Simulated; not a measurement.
# Rb_Al (−2) in a 72-atom cell of AlN (P6_3mc)

How does the lattice of AlN (P6_3mc) respond to Rb_Al at charge −2, and which states lie at the filling edge? The model is a cell of 72 host atoms with 1 Al taken out and 1 Rb put in.

Method: plane-wave PAW DFT, r2SCAN; relaxation and single points of a defect supercell at fixed charge in a uniform background.

## (1) The structure

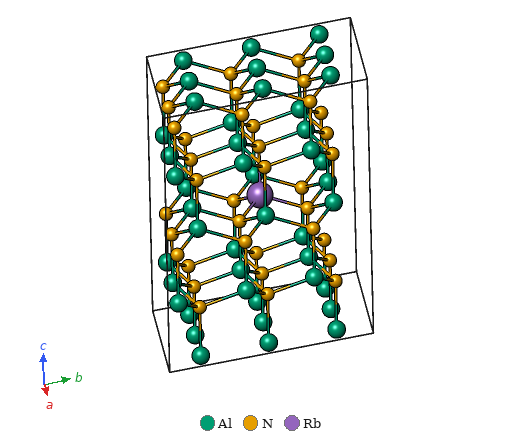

The starting structure, seen slightly off an axis (aluminium teal, nitrogen orange, rubidium purple). Some periodic images of atoms are drawn too.

The cell holds 72 atoms: 35 Al, 36 N and 1 Rb. Its edges and angles: a = 9.320 Å, b = 9.320 Å, c = 9.956 Å, α = 90.0°, β = 90.0°, γ = 120.0°. It derives from AlN (space group P6_3mc). Nearest the centre at fractional (0.444, 0.556, 0.500): Rb34 at 0.00 Å, N11 at 1.89 Å, N43 at 1.89 Å, N35 at 1.89 Å, N40 at 1.90 Å, Al9 at 3.07 Å, Al13 at 3.07 Å, Al41 at 3.07 Å. The cell carries charge −2.

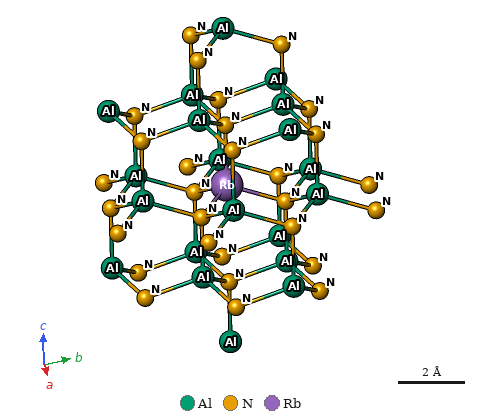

The atoms within 5 Å of the centre.

Coordinates:

```xyz
72
Lattice="9.3196 0.0000 0.0000 -4.6598 8.0710 0.0000 0.0000 0.0000 9.9565" Properties=species:S:1:pos:R:3 pbc="T T T"
Al    1.5533    0.8968    2.4852
Al    0.0000    1.7936    4.9743
N     1.5533    0.8968    4.3848
N     0.0000    1.7936    1.8957
Al    1.5533    0.8968    7.4634
Al    0.0000    1.7936    9.9525
N     1.5533    0.8968    9.3631
N     0.0000    1.7936    6.8739
Al    0.0000    3.5871    2.4852
Al   -1.5533    4.4839    4.9743
N     0.0000    3.5871    4.3848
N    -1.5533    4.4839    1.8957
Al    0.0000    3.5871    7.4634
Al   -1.5533    4.4839    9.9525
N     0.0000    3.5871    9.3631
N    -1.5533    4.4839    6.8739
Al   -1.5533    6.2774    2.4852
Al   -3.1065    7.1742    4.9743
N    -1.5533    6.2774    4.3848
N    -3.1065    7.1742    1.8957
Al   -1.5533    6.2774    7.4634
Al   -3.1065    7.1742    9.9525
N    -1.5533    6.2774    9.3631
N    -3.1065    7.1742    6.8739
Al    4.6598    0.8968    2.4852
Al    3.1065    1.7936    4.9743
N     4.6598    0.8968    4.3848
N     3.1065    1.7936    1.8957
Al    4.6598    0.8968    7.4634
Al    3.1065    1.7936    9.9525
N     4.6598    0.8968    9.3631
N     3.1065    1.7936    6.8739
Al    3.1065    3.5871    2.4852
Rb    1.5533    4.4839    4.9743
N     3.1065    3.5871    4.3848
N     1.5533    4.4839    1.8957
Al    3.1065    3.5871    7.4634
Al    1.5533    4.4839    9.9525
N     3.1065    3.5871    9.3631
N     1.5533    4.4839    6.8739
Al    1.5533    6.2774    2.4852
Al    0.0000    7.1742    4.9743
N     1.5533    6.2774    4.3848
N     0.0000    7.1742    1.8957
Al    1.5533    6.2774    7.4634
Al    0.0000    7.1742    9.9525
N     1.5533    6.2774    9.3631
N     0.0000    7.1742    6.8739
Al    7.7663    0.8968    2.4852
Al    6.2130    1.7936    4.9743
N     7.7663    0.8968    4.3848
N     6.2130    1.7936    1.8957
Al    7.7663    0.8968    7.4634
Al    6.2130    1.7936    9.9525
N     7.7663    0.8968    9.3631
N     6.2130    1.7936    6.8739
Al    6.2130    3.5871    2.4852
Al    4.6598    4.4839    4.9743
N     6.2130    3.5871    4.3848
N     4.6598    4.4839    1.8957
Al    6.2130    3.5871    7.4634
Al    4.6598    4.4839    9.9525
N     6.2130    3.5871    9.3631
N     4.6598    4.4839    6.8739
Al    4.6598    6.2774    2.4852
Al    3.1065    7.1742    4.9743
N     4.6598    6.2774    4.3848
N     3.1065    7.1742    1.8957
Al    4.6598    6.2774    7.4634
Al    3.1065    7.1742    9.9525
N     4.6598    6.2774    9.3631
N     3.1065    7.1742    6.8739
```

Screening for the image-charge correction: ε∞ = (4.49, 4.49, 4.72), ε0 = (8.15, 8.15, 9.65), computed on the host (DFPT, PBEsol, on the r2SCAN cell), and a cell off the functional's own equilibrium shifts the ionic part.

The cell's shortest repeat is 9.3 Å.

## (2) Geometry, r2SCAN

Random displacements of about 0.05 Å break the site symmetry at the start, so that the relaxation can reach a distorted minimum if there is one. Forces are taken at one point at (¼, ¼, ¼). The cell holds 2 electrons more than the neutral one, with a uniform background that keeps it neutral on the whole.

qm2.relax/input.yaml

```yaml
crystal:
  lattice:
    - [9.31956554, 9.0e-08, 0.0]
    - [-4.65978284, 8.07098046, 0.0]
    - [0.0, 0.0, 9.95647772]
  atoms:
    - { symbol: Al, position: [0.22222222, 0.11111111, 0.24960167] }
    - { symbol: Al, position: [0.11111111, 0.22222222, 0.49960167] }
    - { symbol: "N", position: [0.22222222, 0.11111111, 0.44039833] }
    - { symbol: "N", position: [0.11111111, 0.22222222, 0.19039833] }
    - { symbol: Al, position: [0.22222222, 0.11111111, 0.74960167] }
    - { symbol: Al, position: [0.11111111, 0.22222222, 0.99960167] }
    - { symbol: "N", position: [0.22222222, 0.11111111, 0.94039833] }
    - { symbol: "N", position: [0.11111111, 0.22222222, 0.69039833] }
    - { symbol: Al, position: [0.22222222, 0.44444444, 0.24960167] }
    - { symbol: Al, position: [0.11111111, 0.55555556, 0.49960167] }
    - { symbol: "N", position: [0.22222222, 0.44444444, 0.44039833] }
    - { symbol: "N", position: [0.11111111, 0.55555556, 0.19039833] }
    - { symbol: Al, position: [0.22222222, 0.44444444, 0.74960167] }
    - { symbol: Al, position: [0.11111111, 0.55555556, 0.99960167] }
    - { symbol: "N", position: [0.22222222, 0.44444444, 0.94039833] }
    - { symbol: "N", position: [0.11111111, 0.55555556, 0.69039833] }
    - { symbol: Al, position: [0.22222222, 0.77777778, 0.24960167] }
    - { symbol: Al, position: [0.11111111, 0.88888889, 0.49960167] }
    - { symbol: "N", position: [0.22222222, 0.77777778, 0.44039833] }
    - { symbol: "N", position: [0.11111111, 0.88888889, 0.19039833] }
    - { symbol: Al, position: [0.22222222, 0.77777778, 0.74960167] }
    - { symbol: Al, position: [0.11111111, 0.88888889, 0.99960167] }
    - { symbol: "N", position: [0.22222222, 0.77777778, 0.94039833] }
    - { symbol: "N", position: [0.11111111, 0.88888889, 0.69039833] }
    - { symbol: Al, position: [0.55555556, 0.11111111, 0.24960167] }
    - { symbol: Al, position: [0.44444444, 0.22222222, 0.49960167] }
    - { symbol: "N", position: [0.55555556, 0.11111111, 0.44039833] }
    - { symbol: "N", position: [0.44444444, 0.22222222, 0.19039833] }
    - { symbol: Al, position: [0.55555556, 0.11111111, 0.74960167] }
    - { symbol: Al, position: [0.44444444, 0.22222222, 0.99960167] }
    - { symbol: "N", position: [0.55555556, 0.11111111, 0.94039833] }
    - { symbol: "N", position: [0.44444444, 0.22222222, 0.69039833] }
    - { symbol: Al, position: [0.55555556, 0.44444444, 0.24960167] }
    - { symbol: Rb, position: [0.44444444, 0.55555556, 0.49960167] }
    - { symbol: "N", position: [0.55555556, 0.44444444, 0.44039833] }
    - { symbol: "N", position: [0.44444444, 0.55555556, 0.19039833] }
    - { symbol: Al, position: [0.55555556, 0.44444444, 0.74960167] }
    - { symbol: Al, position: [0.44444444, 0.55555556, 0.99960167] }
    - { symbol: "N", position: [0.55555556, 0.44444444, 0.94039833] }
    - { symbol: "N", position: [0.44444444, 0.55555556, 0.69039833] }
    - { symbol: Al, position: [0.55555556, 0.77777778, 0.24960167] }
    - { symbol: Al, position: [0.44444444, 0.88888889, 0.49960167] }
    - { symbol: "N", position: [0.55555556, 0.77777778, 0.44039833] }
    - { symbol: "N", position: [0.44444444, 0.88888889, 0.19039833] }
    - { symbol: Al, position: [0.55555556, 0.77777778, 0.74960167] }
    - { symbol: Al, position: [0.44444444, 0.88888889, 0.99960167] }
    - { symbol: "N", position: [0.55555556, 0.77777778, 0.94039833] }
    - { symbol: "N", position: [0.44444444, 0.88888889, 0.69039833] }
    - { symbol: Al, position: [0.88888889, 0.11111111, 0.24960167] }
    - { symbol: Al, position: [0.77777778, 0.22222222, 0.49960167] }
    - { symbol: "N", position: [0.88888889, 0.11111111, 0.44039833] }
    - { symbol: "N", position: [0.77777778, 0.22222222, 0.19039833] }
    - { symbol: Al, position: [0.88888889, 0.11111111, 0.74960167] }
    - { symbol: Al, position: [0.77777778, 0.22222222, 0.99960167] }
    - { symbol: "N", position: [0.88888889, 0.11111111, 0.94039833] }
    - { symbol: "N", position: [0.77777778, 0.22222222, 0.69039833] }
    - { symbol: Al, position: [0.88888889, 0.44444444, 0.24960167] }
    - { symbol: Al, position: [0.77777778, 0.55555556, 0.49960167] }
    - { symbol: "N", position: [0.88888889, 0.44444444, 0.44039833] }
    - { symbol: "N", position: [0.77777778, 0.55555556, 0.19039833] }
    - { symbol: Al, position: [0.88888889, 0.44444444, 0.74960167] }
    - { symbol: Al, position: [0.77777778, 0.55555556, 0.99960167] }
    - { symbol: "N", position: [0.88888889, 0.44444444, 0.94039833] }
    - { symbol: "N", position: [0.77777778, 0.55555556, 0.69039833] }
    - { symbol: Al, position: [0.88888889, 0.77777778, 0.24960167] }
    - { symbol: Al, position: [0.77777778, 0.88888889, 0.49960167] }
    - { symbol: "N", position: [0.88888889, 0.77777778, 0.44039833] }
    - { symbol: "N", position: [0.77777778, 0.88888889, 0.19039833] }
    - { symbol: Al, position: [0.88888889, 0.77777778, 0.74960167] }
    - { symbol: Al, position: [0.77777778, 0.88888889, 0.99960167] }
    - { symbol: "N", position: [0.88888889, 0.77777778, 0.94039833] }
    - { symbol: "N", position: [0.77777778, 0.88888889, 0.69039833] }
  host:
    repeats: [3, 3, 2]
    atoms:
      - { symbol: Al, position: [0.66666667, 0.33333333, 0.49920333] }
      - { symbol: Al, position: [0.33333333, 0.66666667, 0.99920333] }
      - { symbol: "N", position: [0.66666667, 0.33333333, 0.88079667] }
      - { symbol: "N", position: [0.33333333, 0.66666667, 0.38079667] }
total_charge: -2
basis:
  ecutwfc: 500
  xc_grid: 2
hamiltonian:
  xc: r2scan
  pseudopotentials: { kind: paw, paw: { folder: soft_1 } }
kpoints:
  mp_grid: { grid: [1, 1, 1], shift: [0.25, 0.25, 0.25] }
scf:
  occupations: { method: fixed }
  max_iter: 60
output:
  forces: true
  charged_corrections:
    epsilon: [4.49, 4.49, 4.72]
    static_epsilon: [8.15, 8.15, 9.65]
    defect_position: [0.444444, 0.555556, 0.499602]
relax:
  f_tol: 0.02
  max_steps: 80
  random_displacement: { amplitude: 0.05, seed: 5221 }
checkpoint:
  write: "../qm2.relax.run"
  compress: false
  write_wavefunctions: true
  write_every: 100000
```

Run with:

```
> dft run input.yaml --threads 4 --pin off --max-ram 15073MiB --backend cpu --events-out ev --progress --plain --runs-dir out
```

Numbers of over 12 decimals in the logs are rounded to 6 here.

The log of the run:

```text
[... repeated set-up lines and file paths are left out, and long positions are rounded to six places ...]
Engine: dft, aarch64-unknown-linux-gnu
Pseudopotentials: kind: paw
Pseudopotential: Al, paw, valence charge 3, recommended cutoff 500 eV (meta_gga), soft_1/Al.paw
Pseudopotential: N, paw, valence charge 5, recommended cutoff 500 eV (meta_gga), soft_1/N.paw
Pseudopotential: Rb, paw, valence charge 9, recommended cutoff 500 eV (meta_gga), soft_1/Rb.paw
Functional definition: r2SCAN
  parameter k0 = 0.174
  parameter k1 = 0.065
  parameter a1 = 4.9479
  exchange = r2scan_x(k0 = k0, k1 = k1, a1 = a1)
  correlation = r2scan_c
Crystal: 72 atoms, lattice volume = 748.907 Å³
Basis set: ecut = 500 eV, 18913 PW (Γ), exchange–correlation on 144×144×150 points (8 copies of the dense FFT grid, shifted against one another)
Bands: 220, of which v1, the nominal top of the filled ones, is band 148 counted from 1 (147 counted from 0)
Symmetry: 1 space group operations
k-points: 1
Non-local potential: Al, projectors of the file, l = 0: 2, l = 1: 2, l = 2: 1
Non-local potential: N, projectors of the file, l = 0: 2, l = 1: 2, l = 2: 1
Non-local potential: Rb, projectors of the file, l = 0: 3, l = 1: 2, l = 2: 2
PAW form: soft (Blöchl's): semilocal exchange-correlation on the pseudo side does not see the compensation charge
PAW frozen core: Al, regenerated for the run's functional (the file was generated under x = pbe(κ = 0.804, μ = 0.219515), c = pbe(β = 0.066725))
PAW frozen core: N, regenerated for the run's functional (the file was generated under x = pbe(κ = 0.804, μ = 0.219515), c = pbe(β = 0.066725))
PAW frozen core: Rb, regenerated for the run's functional (the file was generated under x = pbe(κ = 0.804, μ = 0.219515), c = pbe(β = 0.066725))
PAW one-centre angular grid: Al, 302 points (default); XC on 160 Gauss nodes
PAW one-centre angular grid: N, 302 points (default); XC on 160 Gauss nodes
PAW one-centre angular grid: Rb, 302 points (default); XC on 160 Gauss nodes
Initial density: superposition of atomic densities (chi_scale 0.1, normalization cell, long waves kept (reshape's long-wave potential 0.19 eV rms))
Initial wavefunctions: pseudopotential atomic-orbital guess
Functional: x = r2scan, c = r2scan; τ floored in thin density (d = 2e-4 eV/Å³)
SCF iter   1: F=—  HF=-36160.253375 eV  |F-HF|=—  |Δ(HF+E_count)|=         —  Δρ=1.31e-1  dr2=1.77e2  dr2_τ=1.96e1  ethr=3.10e-3  ⟨swp⟩=5.0  Hψ=756  notcnv=0  defer=69
preconditioner: auto → Resta (q_TF=auto, 2.337 Å⁻¹)  ε∞=3.3  [insulator: Δε(μ)=5.536 eV  Ē_g=15.229 eV  n_scr=162 (ndim 8)  ℏωp=23.3 eV  f_vac=0.000  ε∞_Penn≈3.3]
SCF iter   2: F=—  HF=-36118.392428 eV  |F-HF|=—  |Δ(HF+E_count)|=    4.19e1  Δρ=4.72e-2  dr2=1.38e1  dr2_τ=3.64e0  ethr=3.10e-3  ⟨swp⟩=3.0  Hψ=388  notcnv=0  defer=68
SCF iter   3: F=—  HF=-36121.251316 eV  |F-HF|=—  |Δ(HF+E_count)|=    2.86e0  Δρ=2.36e-2  dr2=2.87e0  dr2_τ=1.69e-1  ethr=3.10e-3  ⟨swp⟩=3.0  Hψ=380  notcnv=0  defer=68
SCF iter   4: F=—  HF=-36121.524615 eV  |F-HF|=—  |Δ(HF+E_count)|=   2.73e-1  Δρ=3.38e-3  dr2=6.79e-2  dr2_τ=1.70e-2  ethr=9.70e-4  ⟨swp⟩=3.0  Hψ=365  notcnv=0  defer=68
SCF iter   5: F=—  HF=-36121.531056 eV  |F-HF|=—  |Δ(HF+E_count)|=   6.44e-3  Δρ=1.47e-3  dr2=1.84e-2  dr2_τ=2.73e-3  ethr=2.29e-5  ⟨swp⟩=3.0  Hψ=303  notcnv=0  defer=70
SCF iter   6: F=—  HF=-36121.528436 eV  |F-HF|=—  |Δ(HF+E_count)|=   2.62e-3  Δρ=4.30e-4  dr2=1.13e-3  dr2_τ=1.20e-4  ethr=6.20e-6  ⟨swp⟩=2.0  Hψ=284  notcnv=0  defer=70
SCF iter   7: F=—  HF=-36121.528278 eV  |F-HF|=—  |Δ(HF+E_count)|=   1.58e-4  Δρ=1.35e-4  dr2=1.21e-4  dr2_τ=1.59e-5  ethr=3.83e-7  ⟨swp⟩=2.0  Hψ=334  notcnv=0  defer=70
SCF iter   8: F=—  HF=-36121.528286 eV  |F-HF|=—  |Δ(HF+E_count)|=   8.13e-6  Δρ=3.74e-5  dr2=1.10e-5  dr2_τ=1.35e-6  ethr=4.09e-8  ⟨swp⟩=2.0  Hψ=297  notcnv=0  defer=70
[...]
relax step   8: F+E_penalty+E_count = -36135.98437784 eV  Δ(F+E_penalty+E_count) = -4.971e-3 eV  max|allowed force component| = 5.495e-2 eV/Å  Δτ_max = 0.0336 Å  (4 SCF iters, dr2 threshold 1.60e-5 eV, accepted)
relax step  10: F+E_penalty+E_count = -36135.98473761 eV  Δ(F+E_penalty+E_count) = -1.181e-4 eV  max|allowed force component| = 5.036e-3 eV/Å  Δτ_max = 0.0009 Å  (5 SCF iters, accepted)
NSCF: frozen V_eff on 1 k-points
[...]
SCF 11 converged in 2 iterations: F = -36135.984738 eV  dr2 = 1.36e-9
NSCF: frozen V_eff on 1 k-points
[...]
SCF converged after 2 iterations
Free energy (F): -36135.984738 eV
Harris-Foulkes:  -36135.984738 eV  (|F-HF|=4.95e-10)
Internal energy: -36135.984738 eV  (E = F + TS)
E sigma→0 (E₀):  -36135.984738 eV
Fermi energy:    8.525147 eV
--- Per-component energies (eV) ---
  E_band       = 438.334921
  E_kinetic    = 5899.827566
  E_local      = -7954.854096  (includes V_loc(G=0)·N_el)
  E_nonlocal   = 1760.958467
  E_hartree    = 2912.386944
  E_xc         = -3579.084468
  E_vxc        = -4395.120092  (∫ρ·V_xc dr)
  E_paw        = -23950.298589  (= ΣΔE_a)
  E_vpaw       = -931.395195  (= ΣTr[D̂ρ^β])
  E_aug_tail   = 0.000342  (compensation charges beyond the density's cutoff)
  E_vtau       = 234.144010  (kinetic-family band-sum trace: ∫τ·v_τ [+ j·A + Jᵃ·Aᵃ] dr)
  E_ewald      = -11221.605860
  E_core_change = -3.315044  (= ΣΔE_core)
  E_smearing   = -0.000000  (= −TS)
  E_closure    = -0.000000  (closes the sum)
  E_deformation_potential = -35.107392  (in the stress; not in F)
  Σ components = -36135.984738   (vs F -36135.984738, Δ=0.00e0)
--- Forces (eV/Å), atoms counted from 1 ---
  atom   1  Al     0.00008386     0.00030154    -0.00116080
  atom   2  Al    -0.00026926     0.00004873     0.00081394
  [... 6 atoms left out ...]
  atom   9  Al    -0.00082689    -0.00062659     0.00065357
  [... 1 atom left out ...]
  atom  11  N      0.00035015     0.00066676     0.00376752
  [... 1 atom left out ...]
  atom  13  Al    -0.00120312    -0.00030463     0.00240287
  [... 20 atoms left out ...]
  atom  34  Rb     0.00159958    -0.00085415    -0.00437844
  atom  35  N     -0.00031855     0.00024958     0.00477516
  [... 1 atom left out ...]
  atom  37  Al    -0.00002336    -0.00033668     0.00291785
  [... 2 atoms left out ...]
  atom  40  N     -0.00046134     0.00015823     0.00005121
  atom  41  Al     0.00014472     0.00095058     0.00013300
  [... 1 atom left out ...]
  atom  43  N     -0.00022023    -0.00079201     0.00420434
  [... 1 atom left out ...]
  atom  45  Al    -0.00062049     0.00081881     0.00271518
  [... 27 atoms left out ...]
  max |Σ_I F_I| component: 4.70e-2 eV/Å
--- Charged-cell corrections in eV (Makov–Payne, q = -2.000 e, ε = [8.150, 8.150, 9.650]) ---
  F (periodic)     = -36135.984738  (uncorrected; the corrections below are reported, never added to it)
  E_corr1          = +1.051110  (monopole, q²α_M/2ε̄L, of the cell on which ε is isotropic)
  F Makov-Payne    = -36134.933628  (F + E_corr1; no measured alignment; for a localised charge, not one spread in a band: unchecked)
  no potential alignment in this run, which stands beside a crystal: run the host's input off dft write-host-input, and read the two finished runs by dft place-levels (neither reads a slab, a wire or a sheet, whose cell leaves a vacuum)
--- Band table (eV) ---
  k-point 0: bands = ["-17.5047", "-8.7141", "-8.4243", "-8.3600", [... 212 left out ...] "18.2682", "18.3662", "18.4960", "18.6185"]
--- Relaxed structure (10 steps of the walk, 10 accepted, 0 SCFs on fresh bases) ---
  F+E_penalty+E_count = -36135.98473761 eV   max|allowed force component| = 5.036e-3 eV/Å
  atoms:
    - { symbol: Al, position: [0.222568, 0.110991, 0.249832] }
    - { symbol: Al, position: [0.108590, 0.223654, 0.495219] }
    [... 6 atoms left out ...]
    - { symbol: Al, position: [0.220011, 0.443358, 0.241367] }
    [... 1 atom left out ...]
    - { symbol: N, position: [0.176949, 0.422013, 0.418872] }
    [... 1 atom left out ...]
    - { symbol: Al, position: [0.216767, 0.441679, 0.764845] }
    [... 20 atoms left out ...]
    - { symbol: Rb, position: [0.445417, 0.555073, 0.524501] }
    - { symbol: N, position: [0.578569, 0.421766, 0.418753] }
    [... 1 atom left out ...]
    - { symbol: Al, position: [0.558733, 0.441620, 0.764878] }
    [... 2 atoms left out ...]
    - { symbol: N, position: [0.444864, 0.555487, 0.770951] }
    - { symbol: Al, position: [0.557012, 0.780355, 0.241352] }
    [... 1 atom left out ...]
    - { symbol: N, position: [0.578427, 0.823529, 0.418837] }
    [... 1 atom left out ...]
    - { symbol: Al, position: [0.558661, 0.783592, 0.764842] }
    [... 27 atoms left out ...]
```

The job ended after 2.1 min (4 threads of Arm Neoverse V1, shared host; peak memory 1.6 GiB).

Relaxation path:

```
step  energy less that of the first step (eV)  largest force component (eV/Å)
   1                                   0.0000                         13.8471
   2                                  -8.8564                          7.7042
   3                                 -13.0371                          2.8322
   4                                 -14.1965                          0.7953
   5                                 -14.3894                          0.8260
   6                                 -14.4441                          0.3738
   7                                 -14.4511                          0.2797
   8                                 -14.4561                          0.0549
   9                                 -14.4563                          0.0267
  10                                 -14.4565                          0.0050
```

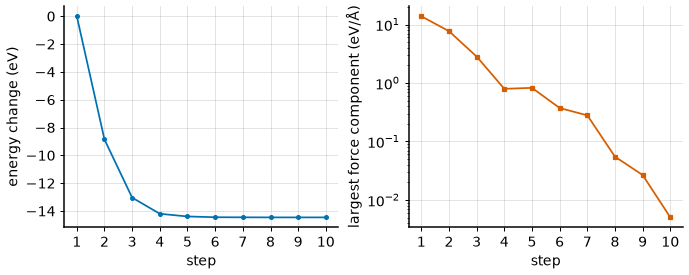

Energy and largest force along the relaxation.

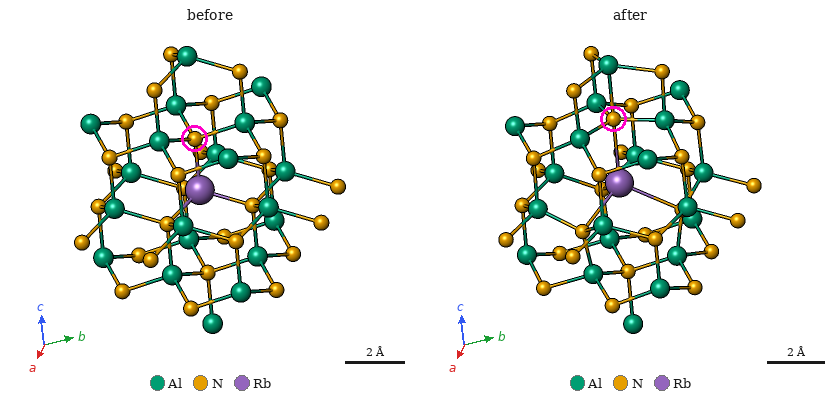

Before and after: the atoms that start within 5 Å of the centre. N40, which moves most, is ringed if it is among them.

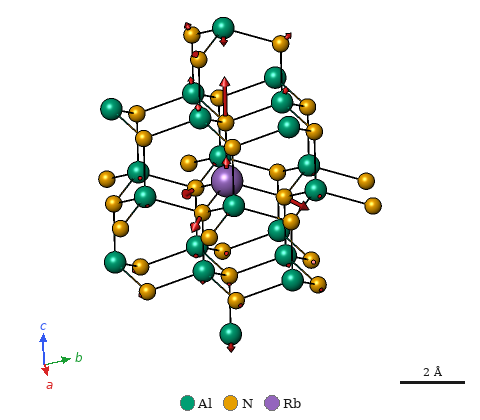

Displacements in the relaxation from the typed sites near the centre, exaggerated, the mean shift taken out; the longest in the cell stands for 0.80 Å.

The atoms that moved most (Å, from the sites as typed, ahead of the random displacement, the mean shift of all atoms taken out):

```
atom      dx      dy      dz  length
 N40   0.001  -0.001   0.802   0.802
 N43  -0.003   0.369  -0.215   0.427
 N11  -0.321  -0.181  -0.215   0.426
 N35   0.317  -0.183  -0.216   0.425
Rb34   0.008  -0.004   0.248   0.248
Al38   0.000   0.000  -0.199   0.199
 N15  -0.107  -0.058   0.119   0.171
 N47  -0.004   0.122   0.119   0.170
```

The largest force component ends at 0.0050 eV/Å, within the tolerance of 0.02 eV/Å. The energy fell by 14.46 eV, counted from the randomly displaced start.

Neighbours of Rb34 at the end:

```
atom  distance (Å)
 N35         2.394
 N11         2.409
 N43         2.409
 N40         2.454
Al37         3.013
Al45         3.021
Al13         3.022
Al58         3.122
Al26         3.122
Al66         3.127
 Al2         3.128
Al42         3.136
Al10         3.136
```

(Continued in part 2 of 2.)

[Logs are printed without paths, hosts, clocks, repeated set-up lines and the standing remarks that a program may print on its own settings, such as how far it seeks lower states.]

[Hosts, paths, dates, database ids (printed as entryN), source tags and the programs' standing remarks are cut or masked in the printed files.]

[A defect's name tells the site on which it was built; relaxed atoms can leave that site.]

[For some hosts the program warned that the k-mesh of the response run may be too coarse for force constants and the static dielectric constant; such warnings are not shown here.]
